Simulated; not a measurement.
# BSiHO+ (quartet): correlated methods under varied settings

What do other methods and options give for BSiHO+ (quartet) at this geometry, and how long do they take?

Program: an electronic-structure code, Gaussian basis. Level of theory: the settings change from run to run. These are calculated values, not measurements.

26 further runs of the same task are left out: 10 that didn't finish, 16 set aside as unsound or not needed.

### Step 1. The system

The geometry is a PBE0/def2-TZVP stationary point (not a proven minimum) of the parent state, kept for this charge and spin.

4 atoms, charge 1, spin multiplicity 4.

Atoms are counted from 1 here; the program's logs count them from 0.

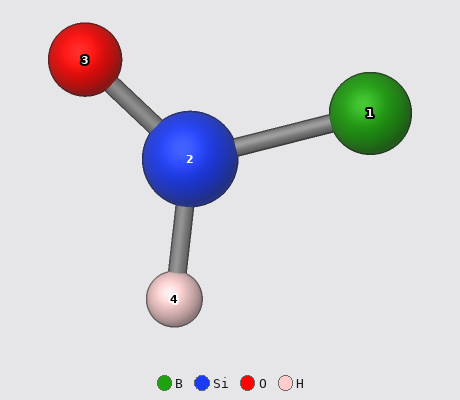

The structure; boron green, silicon blue, oxygen red, hydrogen pink; atoms are numbered from 1 in the order of the file.

### Step 2. MP2 on UHF/cc-pVDZ

Contents of in.yaml:

```yaml
crystal:
  periodic: [false, false, false]
  atoms:
    - {symbol: B, position_ang: [0.000000, -0.531705, 1.776279]}
    - {symbol: Si, position_ang: [0.000000, 0.368430, 0.036582]}
    - {symbol: O, position_ang: [0.000000, -0.403858, -1.277481]}
    - {symbol: H, position_ang: [0.000000, 1.847527, 0.206498]}
basis:
  gaussian: {orbitals: cc-pVDZ}
total_charge: 1
magnetization: {spin_polarized: true, initial_magnetization: 3}
correlation: {method: mp2, electrons: all}
output: {forces: true}
```

The run is started by

```
$ dft run in.yaml --threads 1 --pin off --events-out ev --progress --plain --max-ram 2393MiB
```

The program printed:

```text
Functional definition: HF
  name "HF"
  cite "Fock, Z. Phys. 61, 126 (1930) doi:10.1007/BF01340294"
  parent pbe
  exchange = exact_x
  correlation = 0
487 factors; integrals over basis functions are off by at most 1.0e-3 eV
mean field evaluation 1: about -10556.6252 eV, gradient 5.2e1 eV
mean field evaluation 2: about -10556.7143 eV, gradient 5.1e1 eV
mean field evaluation 4: about -10570.7790 eV, gradient 9.8e0 eV
mean field evaluation 8: about -10574.2165 eV, gradient 1.1e0 eV
mean field evaluation 16: about -10574.3373 eV, gradient 1.5e-2 eV
mean field evaluation 32: about -10573.8174 eV, gradient 5.3e-5 eV
mean field evaluation 64: about -10573.7923 eV, gradient 5.0e-1 eV
mean field evaluation 96: about -10574.3206 eV, gradient 2.0e0 eV
mean field evaluation 128: about -10565.7892 eV, gradient 2.6e1 eV
mean field evaluation 160: about -10567.5035 eV, gradient 4.9e0 eV
mean field evaluation 192: about -10572.7738 eV, gradient 6.7e0 eV
mean field -10574.33731623 eV, -388.5997288284 hartree, gradient 1.9e-6 eV, S^2 3.763057; 15 other end points of the search recorded, 0 dependent functions left out
reference -10574.33731623 eV, -388.5997288284 hartree; 15, 12 occupied and 36, 39 virtual orbitals, 487 factors
second order -6.78030829 eV of doubles, -0.00000000 eV of singles
the calculation of the forces begins
Total energy: -10581.11762453 eV, -388.8489005623 hartree
Atom 0 at     0.000000    -0.531705     1.776279 Å, force     0.000000    -0.121991    -0.287606 eV/Å
Atom 1 at     0.000000     0.368430     0.036582 Å, force    -0.000000     3.519693     6.835881 eV/Å
Atom 2 at     0.000000    -0.403858    -1.277481 Å, force    -0.000000    -3.229656    -5.965145 eV/Å
Atom 3 at     0.000000     1.847527     0.206498 Å, force     0.000000    -0.168046    -0.583129 eV/Å
Dipole moment:    -0.000000     0.229886     0.569358 e Å
```

Run time: 2.8 s. Hardware: 1 thread of Arm Neoverse V1, shared host.

From the report: ⟨S²⟩ of the determinant 3.763 (pure quartet: 3.75).

### Step 3. NEVPT4(SD)(3,4)/STO-3G

Edit in.yaml of step 2 so:

```diff
@@ -8,6 +8,5 @@
 basis:
-  gaussian: {orbitals: cc-pVDZ}
+  gaussian: {orbitals: STO-3G}
 total_charge: 1
-magnetization: {spin_polarized: true, initial_magnetization: 3}
-correlation: {method: mp2, electrons: all}
-output: {forces: true}
+magnetization: {spin_polarized: false, initial_magnetization: 3}
+correlation: {method: fic_nevpt4_sd, electrons: valence, active_space: {window: {electrons: 3, orbitals: 4}, states: [{multiplicity: 4, weights: [0.5, 1, 1]}]}}
```

Launched as before.

The program printed:

```text
Functional definition: HF
  name "HF"
  cite "Fock, Z. Phys. 61, 126 (1930) doi:10.1007/BF01340294"
  parent pbe
  exchange = exact_x
  correlation = 0
355 factors; integrals over basis functions are off by at most 3.1e-8 eV
mean field evaluation 1: about -10431.3810 eV, gradient 4.1e1 eV
mean field evaluation 2: about -10431.4094 eV, gradient 4.1e1 eV
mean field evaluation 4: about -10446.3040 eV, gradient 1.3e1 eV
mean field evaluation 8: about -10449.2159 eV, gradient 1.3e0 eV
mean field evaluation 16: about -10449.2290 eV, gradient 2.1e-6 eV
mean field evaluation 32: about -10448.7310 eV, gradient 2.6e-6 eV
mean field evaluation 64: about -10449.1404 eV, gradient 9.5e-1 eV
mean field evaluation 96: about -10442.7619 eV, gradient 8.3e0 eV
mean field evaluation 128: about -10448.7708 eV, gradient 5.1e0 eV
mean field -10449.22904730 eV, -384.0020847466 hartree, gradient 2.1e-6 eV, S^2 3.750000; 13 other end points of the search recorded, 0 dependent functions left out
reference -10449.22904730 eV, -384.0020847466 hartree; 15, 12 occupied and 5, 8 virtual orbitals, 355 factors
state -10449.14757289 eV, -383.9990906169 hartree
state -10448.61619363 eV, -383.9795627896 hartree
state -10445.40186872 eV, -383.8614385277 hartree
state -10449.14757289 eV, -383.9990906169 hartree; corrected -10451.81759389 eV, -384.0972120790 hartree
state -10448.61619363 eV, -383.9795627896 hartree; corrected -10451.17832706 eV, -384.0737194564 hartree
state -10445.40186872 eV, -383.8614385277 hartree; corrected -10448.74984164 eV, -383.9844742631 hartree
Total energy: -10450.33478626 eV, -384.0427199036 hartree
```

Run time: 0.87 s. Hardware: 1 thread of Arm Neoverse V1, shared host.

From the report: 3 determinants; active occupations (of the averaged states) 1.00, 0.80, 0.60, 0.60.

### Step 4. BCCD(T) on ROHF/STO-3G

Edit in.yaml of step 3 so:

```diff
@@ -11,2 +11,2 @@
 magnetization: {spin_polarized: false, initial_magnetization: 3}
-correlation: {method: fic_nevpt4_sd, electrons: valence, active_space: {window: {electrons: 3, orbitals: 4}, states: [{multiplicity: 4, weights: [0.5, 1, 1]}]}}
+correlation: {method: bccd_t, electrons: outside_noble_gas}
```

Same command.

The program printed:

```text
Functional definition: HF
  name "HF"
  cite "Fock, Z. Phys. 61, 126 (1930) doi:10.1007/BF01340294"
  parent pbe
  exchange = exact_x
  correlation = 0
243 factors; integrals over basis functions are off by at most 6.0e-5 eV
mean field evaluation 1: about -10431.3796 eV, gradient 4.1e1 eV
mean field evaluation 2: about -10431.4096 eV, gradient 4.1e1 eV
mean field evaluation 4: about -10446.3034 eV, gradient 1.3e1 eV
mean field evaluation 8: about -10449.2152 eV, gradient 1.3e0 eV
mean field evaluation 16: about -10449.2290 eV, gradient 2.8e-6 eV
mean field evaluation 32: about -10448.3459 eV, gradient 7.2e0 eV
mean field evaluation 64: about -10449.2261 eV, gradient 2.7e-1 eV
mean field evaluation 96: about -10447.8786 eV, gradient 2.9e0 eV
mean field evaluation 128: about -10449.2318 eV, gradient 1.9e-1 eV
mean field evaluation 160: about -10448.1874 eV, gradient 1.5e-2 eV
mean field evaluation 192: about -10446.0314 eV, gradient 9.8e-1 eV
mean field evaluation 224: about -10447.4770 eV, gradient 5.7e-3 eV
mean field evaluation 256: about -10443.3989 eV, gradient 2.1e-3 eV
mean field evaluation 288: about -10448.7309 eV, gradient 9.2e-5 eV
mean field evaluation 320: about -10436.9533 eV, gradient 1.8e1 eV
mean field evaluation 352: about -10443.9796 eV, gradient 6.4e-1 eV
mean field evaluation 384: about -10432.7017 eV, gradient 2.3e1 eV
mean field evaluation 416: about -10440.5052 eV, gradient 2.6e-2 eV
mean field evaluation 448: about -10440.7336 eV, gradient 4.4e-1 eV
mean field evaluation 480: about -10439.4533 eV, gradient 3.9e-3 eV
mean field evaluation 512: about -10449.2267 eV, gradient 5.0e-1 eV
mean field evaluation 544: about -10446.6443 eV, gradient 2.4e0 eV
mean field evaluation 576: about -10443.3989 eV, gradient 3.3e-2 eV
mean field evaluation 608: about -10441.5063 eV, gradient 1.4e0 eV
mean field evaluation 640: about -10447.7844 eV, gradient 1.7e1 eV
mean field evaluation 672: about -10447.4770 eV, gradient 2.3e-3 eV
mean field evaluation 704: about -10445.5546 eV, gradient 2.9e-3 eV
mean field evaluation 736: about -10445.9556 eV, gradient 1.2e-3 eV
mean field evaluation 768: about -10445.9556 eV, gradient 1.9e-4 eV
mean field -10449.22897976 eV, -384.0020822643 hartree, gradient 2.8e-6 eV, S^2 3.750000; 16 other end points of the search recorded, 0 dependent functions left out
mean field evaluation 800: about -10448.8185 eV, gradient 1.3e-3 eV
mean field evaluation 832: about -10449.1590 eV, gradient 2.1e0 eV
mean field evaluation 864: about -10448.1929 eV, gradient 8.7e-1 eV
determinant -10449.22897976 eV, -384.0020822643 hartree, with singles and doubles -10451.97382314 eV, -384.1029533982 hartree
determinant -10448.73092435 eV, -383.9837790655 hartree, with singles and doubles -10451.39204407 eV, -384.0815734116 hartree
determinant -10448.18738871 eV, -383.9638044994 hartree, with singles and doubles -10450.62348299 eV, -384.0533293130 hartree
determinant -10447.47696092 eV, -383.9376967595 hartree, with singles and doubles -10449.58501403 eV, -384.0151662826 hartree
determinant -10446.44838190 eV, -383.8998971779 hartree, with singles and doubles -10449.17137336 eV, -383.9999652681 hartree
determinant -10445.95557812 eV, -383.8817869728 hartree, with singles and doubles -10448.56402158 eV, -383.9776455021 hartree
7 core orbitals not correlated: weight in the atoms' cores, before any rotation towards them, 1.000 or more for the frozen orbitals, at most 0.000 for the correlated occupied ones
reference -10449.22897976 eV, -384.0020822643 hartree; 8, 5 occupied and 5, 8 virtual orbitals, 243 factors
second order -1.87002911 eV of doubles, -0.02668670 eV of singles
cycle   1  -2.72442112 eV  change    2.0e-2 eV  update   2.0e-2
cycle   2  -2.72114305 eV  change    3.3e-3 eV  update   5.1e-3
cycle   3  -2.71699353 eV  change    4.1e-3 eV  update   3.2e-3
cycle   4  -2.71840226 eV  change   -1.4e-3 eV  update   2.0e-3
cycle   5  -2.71861714 eV  change   -2.1e-4 eV  update   1.0e-3
cycle   6  -2.71896661 eV  change   -3.5e-4 eV  update   4.1e-4
cycle   7  -2.71898244 eV  change   -1.6e-5 eV  update   2.2e-4
cycle   8  -2.71901126 eV  change   -2.9e-5 eV  update   1.2e-4
cycle   9  -2.71898038 eV  change    3.1e-5 eV  update   7.1e-5
cycle  10  -2.71894852 eV  change    3.2e-5 eV  update   4.3e-5
cycle  11  -2.71895794 eV  change   -9.4e-6 eV  update   2.5e-5
cycle  12  -2.71895534 eV  change    2.6e-6 eV  update   1.5e-5
perturbative correction -0.15904105 eV, -0.0058446507 hartree
Total energy: -10452.10697615 eV, -384.1078466809 hartree
```

It took 1.3 s on 1 thread of Arm Neoverse V1, shared host.

From the report: correlation -2.8780 eV; largest double amplitude 0.07.

### Step 5. HF/def2-SVP

Edit in.yaml of step 4 so:

```diff
@@ -8,5 +8,6 @@
 basis:
-  gaussian: {orbitals: STO-3G}
+  gaussian: {orbitals: def2-SVP, fitting: {mean_field: def2-universal-jkfit}}
 total_charge: 1
 magnetization: {spin_polarized: false, initial_magnetization: 3}
-correlation: {method: bccd_t, electrons: outside_noble_gas}
+hamiltonian: {xc: hf}
+output: {forces: true, orbitals: {seedname: orbitals}}
```

Launched as before.

The program printed:

```text
Functional definition: HF
  name "HF"
  cite "Fock, Z. Phys. 61, 126 (1930) doi:10.1007/BF01340294"
  parent pbe
  exchange = exact_x
  correlation = 0
298 factors; integrals over basis functions are off by at most 3.7e-1 eV
mean field evaluation 1: about -10550.6433 eV, gradient 7.0e1 eV
mean field evaluation 2: about -10434.9278 eV, gradient 1.5e2 eV
mean field evaluation 4: about -10566.9907 eV, gradient 1.2e1 eV
mean field evaluation 8: about -10569.2955 eV, gradient 8.3e-1 eV
mean field evaluation 16: about -10569.0749 eV, gradient 9.1e-1 eV
mean field evaluation 32: about -10568.8557 eV, gradient 3.6e-1 eV
mean field evaluation 64: about -10567.3777 eV, gradient 9.9e-1 eV
mean field evaluation 96: about -10566.7311 eV, gradient 3.8e0 eV
mean field evaluation 128: about -10562.6357 eV, gradient 2.4e1 eV
mean field evaluation 160: about -10561.4986 eV, gradient 5.8e0 eV
mean field evaluation 192: about -10560.1813 eV, gradient 5.6e0 eV
mean field evaluation 224: about -10568.7934 eV, gradient 4.2e-1 eV
mean field -10569.30982848 eV, -388.4149720611 hartree, gradient 1.0e-5 eV, S^2 3.750000; 7 other end points of the search recorded, 0 dependent functions left out
the calculation of the forces begins
reference -10569.30982848 eV, -388.4149720611 hartree; 15, 12 occupied and 36, 39 virtual orbitals, 298 factors
Total energy: -10569.30982848 eV, -388.4149720611 hartree
Atom 0 at     0.000000    -0.531705     1.776279 Å, force    -0.000000    -0.047120    -0.606258 eV/Å
Atom 1 at     0.000000     0.368430     0.036582 Å, force     0.000000     2.977484     6.091887 eV/Å
Atom 2 at     0.000000    -0.403858    -1.277481 Å, force    -0.000000    -2.432141    -4.707066 eV/Å
Atom 3 at     0.000000     1.847527     0.206498 Å, force     0.000000    -0.498223    -0.778563 eV/Å
Dipole moment:     0.000000     0.273369     0.575547 e Å
```

Run time: 1.4 s. Hardware: 1 thread of Arm Neoverse V1, shared host.

### Step 6. HF/cc-pVDZ

Edit in.yaml of step 5 so:

```diff
@@ -8,5 +8,5 @@
 basis:
-  gaussian: {orbitals: def2-SVP, fitting: {mean_field: def2-universal-jkfit}}
+  gaussian: {orbitals: cc-pVDZ}
 total_charge: 1
-magnetization: {spin_polarized: false, initial_magnetization: 3}
+magnetization: {spin_polarized: true, initial_magnetization: 3}
 hamiltonian: {xc: hf}
```

Launched as before.

The program printed:

```text
Functional definition: HF
  name "HF"
  cite "Fock, Z. Phys. 61, 126 (1930) doi:10.1007/BF01340294"
  parent pbe
  exchange = exact_x
  correlation = 0
487 factors; integrals over basis functions are off by at most 1.0e-3 eV
mean field evaluation 1: about -10556.6252 eV, gradient 5.2e1 eV
mean field evaluation 2: about -10556.7143 eV, gradient 5.1e1 eV
mean field evaluation 4: about -10570.7790 eV, gradient 9.8e0 eV
mean field evaluation 8: about -10574.2165 eV, gradient 1.1e0 eV
mean field evaluation 16: about -10574.3373 eV, gradient 1.5e-2 eV
mean field evaluation 32: about -10574.0911 eV, gradient 8.0e-1 eV
mean field evaluation 64: about -10574.1135 eV, gradient 6.7e-1 eV
mean field evaluation 96: about -10571.9942 eV, gradient 1.2e1 eV
mean field evaluation 128: about -10572.4105 eV, gradient 1.4e1 eV
mean field evaluation 160: about -10574.3224 eV, gradient 3.8e-1 eV
mean field evaluation 192: about -10567.3503 eV, gradient 2.8e0 eV
mean field evaluation 224: about -10569.0440 eV, gradient 5.2e0 eV
mean field evaluation 256: about -10566.0434 eV, gradient 1.8e1 eV
mean field evaluation 288: about -10573.8590 eV, gradient 8.0e-1 eV
mean field evaluation 320: about -10573.7923 eV, gradient 5.0e-1 eV
mean field -10574.33731623 eV, -388.5997288284 hartree, gradient 5.8e-6 eV, S^2 3.763057; 5 other end points of the search recorded, 0 dependent functions left out
the calculation of the forces begins
reference -10574.33731623 eV, -388.5997288284 hartree; 15, 12 occupied and 36, 39 virtual orbitals, 487 factors
Total energy: -10574.33731623 eV, -388.5997288284 hartree
Atom 0 at     0.000000    -0.531705     1.776279 Å, force    -0.000000    -0.044669    -0.564024 eV/Å
Atom 1 at     0.000000     0.368430     0.036582 Å, force     0.000000     3.250622     6.702241 eV/Å
Atom 2 at     0.000000    -0.403858    -1.277481 Å, force    -0.000000    -2.846745    -5.407063 eV/Å
Atom 3 at     0.000000     1.847527     0.206498 Å, force     0.000000    -0.359208    -0.731154 eV/Å
Dipole moment:    -0.000000     0.264478     0.580242 e Å
```

It took 2 s on 1 thread of Arm Neoverse V1, shared host.

From the report: ⟨S²⟩ of the determinant 3.763 (pure quartet: 3.75).

### Step 7. CCSDT(Q)/6-31G

Edit in.yaml of step 6 so:

```diff
@@ -8,6 +8,6 @@
 basis:
-  gaussian: {orbitals: cc-pVDZ}
+  gaussian: {orbitals: 6-31G}
 total_charge: 1
 magnetization: {spin_polarized: true, initial_magnetization: 3}
-hamiltonian: {xc: hf}
-output: {forces: true, orbitals: {seedname: orbitals}}
+hamiltonian: {xc: {name: B3LYP}}
+correlation: {method: ccsdt_q, electrons: valence}
```

Same command.

The program printed:

```text
Functional definition: B3LYP
  name "B3LYP"
  cite "Stephens, Devlin, Chabalowski & Frisch, J. Phys. Chem. 98, 11623 (1994) doi:10.1021/j100096a001"
  cite "Becke, Phys. Rev. A 38, 3098 (1988) doi:10.1103/PhysRevA.38.3098"
  cite "Lee, Yang & Parr, Phys. Rev. B 37, 785 (1988) doi:10.1103/PhysRevB.37.785"
  cite "Vosko, Wilk & Nusair, Can. J. Phys. 58, 1200 (1980) doi:10.1139/p80-159"
  parameter a0 = 0.2
  parameter ax = 0.72
  parameter ac = 0.81
  exchange = (1 - a0 - ax)*slater_x + ax*b88_x + a0*exact_x
  correlation = (1 - ac)*vwn_rpa_c + ac*lyp_c
682 factors; integrals over basis functions are off by at most 7.9e-8 eV
mean field evaluation 1: about -10571.1514 eV, gradient 7.4e1 eV
mean field evaluation 2: about -10571.2165 eV, gradient 7.4e1 eV
mean field evaluation 4: about -10594.2449 eV, gradient 2.2e1 eV
mean field evaluation 8: about -10599.6463 eV, gradient 2.1e0 eV
mean field evaluation 16: about -10599.6797 eV, gradient 3.0e-3 eV
mean field evaluation 32: about -10599.6020 eV, gradient 9.6e-1 eV
mean field evaluation 64: about -10532.4951 eV, gradient 4.6e1 eV
mean field -10599.67965487 eV, -389.5310425956 hartree, gradient 3.2e-6 eV, S^2 3.756457; 4 other end points of the search recorded, 0 dependent functions left out
7 core orbitals not correlated: weight in the atoms' cores, before any rotation towards them, 1.000 or more for the frozen orbitals, at most 0.000 for the correlated occupied ones
reference -10570.29239570 eV, -388.4510807406 hartree; 8, 5 occupied and 18, 21 virtual orbitals, 682 factors
second order -4.83750562 eV of doubles, -0.44964544 eV of singles
cycle   1  -5.04205683 eV  change    2.4e-1 eV  update   1.2e-1
cycle   2  -5.43697285 eV  change   -3.9e-1 eV  update   7.2e-2
cycle   3  -5.62168707 eV  change   -1.8e-1 eV  update   2.4e-2
cycle   4  -5.65862367 eV  change   -3.7e-2 eV  update   1.4e-2
cycle   5  -5.66741349 eV  change   -8.8e-3 eV  update   8.8e-3
cycle   6  -5.67047432 eV  change   -3.1e-3 eV  update   5.2e-3
cycle   7  -5.67231959 eV  change   -1.8e-3 eV  update   2.9e-3
cycle   8  -5.67351463 eV  change   -1.2e-3 eV  update   1.6e-3
cycle   9  -5.67346798 eV  change    4.7e-5 eV  update   1.0e-3
cycle  10  -5.67333233 eV  change    1.4e-4 eV  update   6.3e-4
cycle  11  -5.67323537 eV  change    9.7e-5 eV  update   3.6e-4
cycle  12  -5.67301844 eV  change    2.2e-4 eV  update   2.0e-4
cycle  13  -5.67301631 eV  change    2.1e-6 eV  update   1.2e-4
cycle  14  -5.67306243 eV  change   -4.6e-5 eV  update   8.5e-5
cycle  15  -5.67306258 eV  change   -1.6e-7 eV  update   5.9e-5
cycle  16  -5.67303084 eV  change    3.2e-5 eV  update   4.7e-5
cycle  17  -5.67303031 eV  change    5.3e-7 eV  update   3.1e-5
cycle  18  -5.67303738 eV  change   -7.1e-6 eV  update   2.1e-5
cycle  19  -5.67301917 eV  change    1.8e-5 eV  update   1.6e-5
cycle  20  -5.67302103 eV  change   -1.9e-6 eV  update   1.2e-5
cycle  21  -5.67303140 eV  change   -1.0e-5 eV  update   8.7e-6
cycle  22  -5.67303142 eV  change   -2.5e-8 eV  update   6.6e-6
cycle  23  -5.67303291 eV  change   -1.5e-6 eV  update   4.5e-6
cycle  24  -5.67303476 eV  change   -1.9e-6 eV  update   3.1e-6
cycle  25  -5.67303350 eV  change    1.3e-6 eV  update   2.1e-6
cycle  26  -5.67303196 eV  change    1.5e-6 eV  update   1.5e-6
cycle  27  -5.67303155 eV  change    4.1e-7 eV  update   1.1e-6
perturbative correction -0.02113540 eV, -0.0007767117 hartree
Total energy: -10575.98656265 eV, -388.6603375163 hartree
```

It took 14 s on 1 thread of Arm Neoverse V1, shared host.

From the report: ⟨S²⟩ of the determinant 3.756 (pure quartet: 3.75); correlation -5.6942 eV; T1 0.018; largest double amplitude 0.07. The orbitals are Kohn-Sham ones, so correlation energy and T1 don't compare with those on Hartree-Fock orbitals.

[end of part 1 of 2]
